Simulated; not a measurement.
**Cl₃GaH₄OSi: one molecule under many settings**

How do the results and run time of Cl₃GaH₄OSi respond when the settings are drawn wide?

Computed with an electronic-structure code, Gaussian basis. Level: the settings change from run to run.

## Step 1: The geometry

An earlier PBE0-D4 in a triple-zeta def2 set relaxation fixed the geometry.

SMILES `[SiH3][OH+][Ga-]([Cl])([Cl])[Cl]`, 10 atoms, charge 0, spin multiplicity 1.

Atoms are counted from 1 here; the program's logs count them from 0.

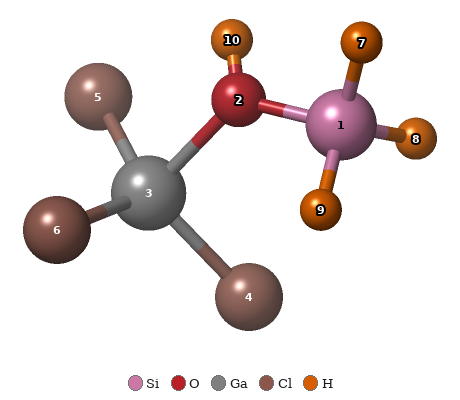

The structure; silicon pink, oxygen red, gallium grey, chlorine brown, hydrogen orange; atoms are numbered from 1 in the order of the file.

## Step 2: RPA/def2-TZVP

Set apart from the defaults: relativity set to none, correlated electrons set to outside_noble_gas.

in.yaml reads:

```yaml
crystal:
  periodic: [false, false, false]
  atoms:
    - {symbol: Si, position_ang: [0.436716, -1.332476, 0.852318]}
    - {symbol: O, position_ang: [0.682243, 0.136004, 0.023388]}
    - {symbol: Ga, position_ang: [-0.752712, 1.347066, -0.792144]}
    - {symbol: Cl, position_ang: [-2.198464, -0.161269, -1.296072]}
    - {symbol: Cl, position_ang: [0.508415, 2.107369, -2.360966]}
    - {symbol: Cl, position_ang: [-1.254265, 2.653343, 0.822510]}
    - {symbol: H, position_ang: [1.665893, -1.558597, 1.646213]}
    - {symbol: H, position_ang: [0.235593, -2.421682, -0.125206]}
    - {symbol: H, position_ang: [-0.746576, -1.086351, 1.693634]}
    - {symbol: H, position_ang: [1.506258, 0.265392, -0.460674]}
basis:
  gaussian: {orbitals: def2-TZVP}
hamiltonian: {xc: {name: HF}, pseudopotentials: {relativity: none}}
correlation: {method: rpa, electrons: outside_noble_gas}
```

Launch:

```bash
$ dft run in.yaml --threads 4 --pin off --events-out ev --progress --plain --max-ram 11315MiB
```

The log of the run:

```text
Functional definition: HF
  name "HF"
  cite "Fock, Z. Phys. 61, 126 (1930) doi:10.1007/BF01340294"
  parent pbe
  exchange = exact_x
  correlation = 0
1581 factors; integrals over basis functions are off by at most 1.3e-3 eV
mean field evaluation 1: about -99813.7591 eV, gradient 3.5e1 eV
mean field evaluation 2: about -99813.9811 eV, gradient 3.6e1 eV
mean field evaluation 4: about -99816.9636 eV, gradient 3.9e0 eV
mean field evaluation 8: about -99817.0123 eV, gradient 2.5e-1 eV
mean field -99817.01251558 eV, -3668.2075515464 hartree, gradient 2.7e-6 eV, S^2 0.000000; 0 other end points of the search recorded, 0 dependent functions left out
35 core orbitals not correlated, not the lowest: weight in the atoms' cores, before any rotation towards them, 0.969 or more for the frozen orbitals, at most 0.019 for the correlated occupied ones
reference -99817.01251558 eV, -3668.2075515464 hartree; 19, 19 occupied and 197, 197 virtual orbitals, 1581 factors
Total energy: -99848.97431731 eV, -3669.3821260957 hartree
```

Wall time 6.5 s (4 threads of Arm Neoverse V2, shared host); peak memory 0.75 GiB.

## Step 3: LC-wPBE/aug-pcseg-2

Set apart from the defaults: charge +1, multiplicity 2, a grid of angular degree 11, a point charge of 1.00 e beside it.

Edit in.yaml of step 2 so:

```diff
@@ -14,4 +14,6 @@
 basis:
-  gaussian: {orbitals: def2-TZVP}
-hamiltonian: {xc: {name: HF}, pseudopotentials: {relativity: none}}
-correlation: {method: rpa, electrons: outside_noble_gas}
+  gaussian: {orbitals: aug-pcseg-2, final_grid: {core_spheres: 5, valence_spheres: 4, degree: 11}, point_charges: [{charge: 1.00, position_ang: [5.023, -0.424, 0.569]}]}
+total_charge: 1
+magnetization: {spin_polarized: true, initial_magnetization: 1}
+hamiltonian: {xc: {name: LC-wPBE}}
+output: {forces: true}
```

Launched as before.

The log of the run (excerpt; [...] marks lines left out):

```text
Functional definition: LC-wPBE
  name "LC-wPBE"
  cite "Vydrov & Scuseria, J. Chem. Phys. 125, 234109 (2006) doi:10.1063/1.2409292"
  cite "Heyd & Scuseria, J. Chem. Phys. 120, 7274 (2004) doi:10.1063/1.1668634"
  cite "Ernzerhof & Perdew, J. Chem. Phys. 109, 3313 (1998) doi:10.1063/1.476928"
  cite "Perdew, Burke & Ernzerhof, Phys. Rev. Lett. 77, 3865 (1996) doi:10.1103/PhysRevLett.77.3865"
  parent pbe
[...]
2182 factors; their error is unknown
934 factors; integrals over basis functions are off by at most 3.8e-5 eV
[...]
mean field -99912.06529317 eV, -3671.7006766937 hartree, gradient 9.4e-7 eV, S^2 0.756689; 6 other end points of the search recorded, 0 dependent functions left out
[...]
reference -99912.06529318 eV, -3671.7006766942 hartree; 54, 53 occupied and 343, 344 virtual orbitals, 2182 factors
Total energy: -99912.06529318 eV, -3671.7006766942 hartree
Atom 0 at     0.436716    -1.332476     0.852318 Å, force    -0.485750    -1.000191     0.366637 eV/Å
Atom 1 at     0.682243     0.136004     0.023388 Å, force     0.015055     0.706644    -0.161333 eV/Å
Atom 2 at    -0.752712     1.347066    -0.792144 Å, force     0.740132    -2.174646    -2.819793 eV/Å
Atom 3 at    -2.198464    -0.161269    -1.296072 Å, force     0.404453     0.976873     0.633729 eV/Å
Atom 4 at     0.508415     2.107369    -2.360966 Å, force    -0.518270     0.046201     0.941443 eV/Å
Atom 5 at    -1.254265     2.653343     0.822510 Å, force    -0.592411     1.012661     1.170618 eV/Å
Atom 6 at     1.665893    -1.558597     1.646213 Å, force     0.079592     0.156471    -0.071374 eV/Å
Atom 7 at     0.235593    -2.421682    -0.125206 Å, force     0.083603     0.190392     0.034354 eV/Å
Atom 8 at    -0.746576    -1.086351     1.693634 Å, force     0.129391     0.102318    -0.036860 eV/Å
Atom 9 at     1.506258     0.265392    -0.460674 Å, force    -0.278194     0.067115    -0.142867 eV/Å
Dipole moment:    -0.118019     0.222046     0.917051 e Å
```

Wall time 2.2 min (4 threads of Arm Neoverse V2, shared host); peak memory 4 GiB.

Largest force 3.637 eV/Å, ⟨S²⟩ 0.757.

## Step 4: wB97X/def2-mTZVP

Set apart from the defaults: high accuracy.

Edit in.yaml of step 3 so:

```diff
@@ -14,6 +14,5 @@
 basis:
-  gaussian: {orbitals: aug-pcseg-2, final_grid: {core_spheres: 5, valence_spheres: 4, degree: 11}, point_charges: [{charge: 1.00, position_ang: [5.023, -0.424, 0.569]}]}
-total_charge: 1
-magnetization: {spin_polarized: true, initial_magnetization: 1}
-hamiltonian: {xc: {name: LC-wPBE}}
+  gaussian: {orbitals: def2-mTZVP}
+hamiltonian: {xc: {name: wB97X}}
+accuracy: high
 output: {forces: true}
```

The command is unchanged.

The log of the run (excerpt; [...] marks lines left out):

```text
Functional definition: wB97X
  name "wB97X"
  cite "Chai & Head-Gordon, J. Chem. Phys. 128, 084106 (2008) doi:10.1063/1.2834918"
  cite "Becke, J. Chem. Phys. 107, 8554 (1997) doi:10.1063/1.475007"
[...]
  # The coefficients of nought are those of the uniform gas.
[...]
      + exact_x_lr(omega)
[...]
      + integral(e_c_pw_opposite_spin*poly(b97_u_opposite, 1, cos1, cos2, cos3, cos4))
3071 factors; integrals over basis functions are off by at most 1.9e-8 eV
561 factors; integrals over basis functions are off by at most 2.1e-9 eV
[...]
mean field -99944.11317392 eV, -3672.8784145886 hartree, gradient 7.8e-8 eV, S^2 0.000000; 0 other end points of the search recorded, 0 dependent functions left out
[...]
reference -99944.11317019 eV, -3672.8784144513 hartree; 54, 54 occupied and 106, 106 virtual orbitals, 3071 factors
Total energy: -99944.11317019 eV, -3672.8784144513 hartree
Atom 0 at     0.436716    -1.332476     0.852318 Å, force     0.003076    -0.342903     0.203785 eV/Å
Atom 1 at     0.682243     0.136004     0.023388 Å, force    -0.066808     0.249772    -0.103644 eV/Å
Atom 2 at    -0.752712     1.347066    -0.792144 Å, force    -0.005785     0.011916    -0.002370 eV/Å
Atom 3 at    -2.198464    -0.161269    -1.296072 Å, force    -0.048787    -0.027861    -0.024286 eV/Å
Atom 4 at     0.508415     2.107369    -2.360966 Å, force     0.022593     0.022231    -0.036137 eV/Å
Atom 5 at    -1.254265     2.653343     0.822510 Å, force    -0.018552     0.036825     0.038762 eV/Å
Atom 6 at     1.665893    -1.558597     1.646213 Å, force    -0.080428     0.009817    -0.051446 eV/Å
Atom 7 at     0.235593    -2.421682    -0.125206 Å, force     0.009617     0.062589     0.059241 eV/Å
Atom 8 at    -0.746576    -1.086351     1.693634 Å, force     0.060628    -0.008466    -0.046021 eV/Å
Atom 9 at     1.506258     0.265392    -0.460674 Å, force     0.124446    -0.013920    -0.037884 eV/Å
Dipole moment:     0.727473    -0.781095     0.401488 e Å
```

It took 33 s on 4 threads of Arm Neoverse V2, shared host; peak memory 1.4 GiB.

Largest force 0.399 eV/Å, dipole 5.48 D.

## Step 5: wB97X-V/cc-pVTZ-DK

Set apart from the defaults: coordinates scaled by 0.96.

in.yaml reads:

```yaml
crystal:
  periodic: [false, false, false]
  atoms:
    - {symbol: Si, position_ang: [0.419247, -1.279177, 0.818226]}
    - {symbol: O, position_ang: [0.654953, 0.130564, 0.022452]}
    - {symbol: Ga, position_ang: [-0.722603, 1.293183, -0.760459]}
    - {symbol: Cl, position_ang: [-2.110525, -0.154818, -1.244229]}
    - {symbol: Cl, position_ang: [0.488079, 2.023074, -2.266527]}
    - {symbol: Cl, position_ang: [-1.204094, 2.547209, 0.789609]}
    - {symbol: H, position_ang: [1.599257, -1.496253, 1.580365]}
    - {symbol: H, position_ang: [0.226169, -2.324815, -0.120198]}
    - {symbol: H, position_ang: [-0.716713, -1.042897, 1.625889]}
    - {symbol: H, position_ang: [1.446008, 0.254776, -0.442247]}
basis:
  gaussian: {orbitals: cc-pVTZ-DK}
hamiltonian: {xc: {name: wB97X-V}}
```

The command is unchanged.

The log of the run (excerpt; [...] marks lines left out):

```text
Functional definition: wB97X-V
  name "wB97X-V"
  cite "Mardirossian & Head-Gordon, Phys. Chem. Chem. Phys. 16, 9904 (2014) doi:10.1039/C3CP54374A"
  cite "Becke, J. Chem. Phys. 107, 8554 (1997) doi:10.1063/1.475007"
  cite "Vydrov & Van Voorhis, J. Chem. Phys. 133, 244103 (2010) doi:10.1063/1.3521275"
[...]
      + integral(e_c_pw_opposite_spin*poly(b97_u_opposite, cos0, cos1)) + vv10(b, c)
1963 factors; their error is unknown
367 factors; integrals over basis functions are off by at most 1.1e-5 eV
[...]
mean field -100584.13863468 eV, -3696.3989164465 hartree, gradient 8.0e-5 eV, S^2 0.000000; 0 other end points of the search recorded, 0 dependent functions left out
reference -100584.13863241 eV, -3696.3989163631 hartree; 54, 54 occupied and 211, 211 virtual orbitals, 1963 factors
Total energy: -100584.13863241 eV, -3696.3989163631 hartree
Relativity: scalar
```

It took 17 s on 4 threads of Arm Neoverse V2, shared host; peak memory 1.2 GiB.

## Step 6: RPBE/aug-cc-pVDZ

Set apart from the defaults: atoms shaken by 0.15 Å, D3(BJ) with three-body dispersion, the search for lower states set to light.

in.yaml reads:

```yaml
crystal:
  periodic: [false, false, false]
  atoms:
    - {symbol: Si, position_ang: [0.427822, -1.318877, 1.087627]}
    - {symbol: O, position_ang: [0.934711, 0.375029, -0.271974]}
    - {symbol: Ga, position_ang: [-0.765535, 1.187187, -0.812875]}
    - {symbol: Cl, position_ang: [-2.251952, -0.158351, -1.192466]}
    - {symbol: Cl, position_ang: [0.553421, 1.997719, -2.397931]}
    - {symbol: Cl, position_ang: [-1.268157, 2.842056, 0.978677]}
    - {symbol: H, position_ang: [1.605567, -1.516150, 1.735074]}
    - {symbol: H, position_ang: [0.216040, -2.270169, -0.030075]}
    - {symbol: H, position_ang: [-0.940879, -1.299218, 1.617079]}
    - {symbol: H, position_ang: [1.350891, 0.364373, -0.223401]}
basis:
  gaussian: {orbitals: aug-cc-pVDZ}
hamiltonian: {xc: {name: RPBE}, dispersion: d3bjatm}
scf: {lower_state_search: light}
output: {forces: true}
```

The command is unchanged.

The log of the run (excerpt; [...] marks lines left out):

```text
Functional definition: RPBE
  name "RPBE"
  cite "Hammer, Hansen & Nørskov, Phys. Rev. B 59, 7413 (1999) doi:10.1103/PhysRevB.59.7413"
  cite "Perdew, Burke & Ernzerhof, Phys. Rev. Lett. 77, 3865 (1996) doi:10.1103/PhysRevLett.77.3865"
[...]
2177 factors; their error is unknown
[...]
mean field -99890.74959349 eV, -3670.9173391788 hartree, gradient 6.1e-5 eV, S^2 0.000000; 0 other end points of the search recorded, 0 dependent functions left out
[...]
reference -99890.74967188 eV, -3670.9173420595 hartree; 54, 54 occupied and 149, 149 virtual orbitals, 2177 factors
Total energy: -99892.66187992 eV, -3670.9876144089 hartree
Atom 0 at     0.427822    -1.318877     1.087627 Å, force    -2.136810     1.297524    -4.071796 eV/Å
Atom 1 at     0.934711     0.375029    -0.271974 Å, force  -316.371803     3.841384   -33.108186 eV/Å
Atom 2 at    -0.765535     1.187187    -0.812875 Å, force     2.175410     3.854821     1.128201 eV/Å
Atom 3 at    -2.251952    -0.158351    -1.192466 Å, force    -1.573989    -1.708792    -0.239251 eV/Å
Atom 4 at     0.553421     1.997719    -2.397931 Å, force    -0.520349     0.428832    -0.429245 eV/Å
Atom 5 at    -1.268157     2.842056     0.978677 Å, force     0.430282    -1.612575    -1.474870 eV/Å
Atom 6 at     1.605567    -1.516150     1.735074 Å, force     2.664965    -0.122476     1.865636 eV/Å
Atom 7 at     0.216040    -2.270169    -0.030075 Å, force     0.336125    -0.298713    -0.288488 eV/Å
Atom 8 at    -0.940879    -1.299218     1.617079 Å, force    -0.266047     0.781458     0.771163 eV/Å
Atom 9 at     1.350891     0.364373    -0.223401 Å, force   315.262217    -6.461462    35.846836 eV/Å
Dipole moment:     0.538568    -1.478279     0.719179 e Å
```

Run time: 5.5 s. Hardware: 4 threads of Arm Neoverse V2, shared host; peak memory 0.44 GiB.

Largest force 318.123 eV/Å, dipole 8.31 D.

(Continued in part 2 of 2.)
